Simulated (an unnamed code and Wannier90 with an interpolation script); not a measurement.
# Density of states of MgF₂: PBE and G₀W₀

Sellaite (MgF₂) in the tetragonal space group P4₂/mnm, with a = 4.625 Å and c = 3.052 Å. PBE levels and G₀W₀ quasiparticle levels, both computed with the unnamed code and interpolated to a dense mesh through Wannier functions; each level is drawn as a Gaussian (σ = 0.21 eV), and only the bands next to the gap are shown, the empty ones as far up as the interpolation can be trusted.

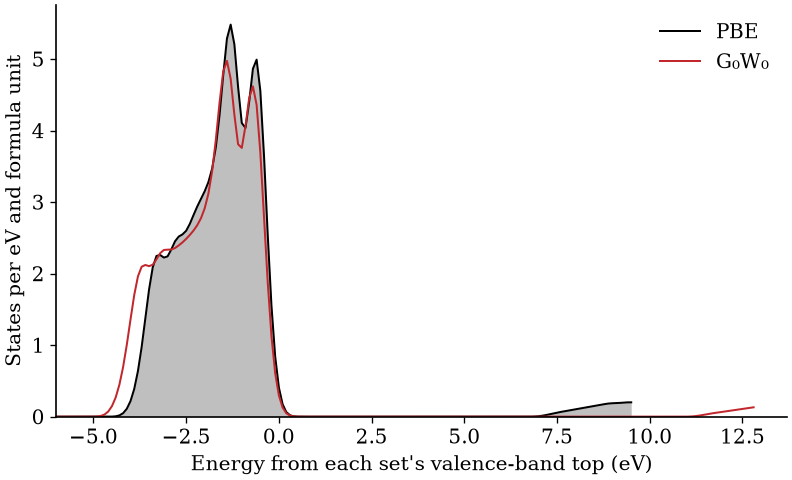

The quasiparticle correction widens the gap from 7.13 to 11.31 eV. The filled bands in the plot are 4.06 eV wide in PBE and 4.52 eV in G₀W₀. Basis and mesh are finite, so the G₀W₀ gap isn't fully converged. It also depends on the PBE levels that it starts from.

Measured cost of this study's runs, whether or not they are used above (PBE, MgF2, 6 atoms), on shared hosts:

| program | run | k-mesh | cutoff | empty bands | screening cutoff | frequencies | hardware | wall time |
| --- | --- | --- | --- | --- | --- | --- | --- | --- |
| unnamed code | G0W0 | 4×4×6 | 420 eV | 272 | 150 eV | contour deformation | 8 threads of Arm Neoverse V1 | 4.3 min |

Each time is that of one step. Some steps read the files of earlier runs, which need not all be listed here.
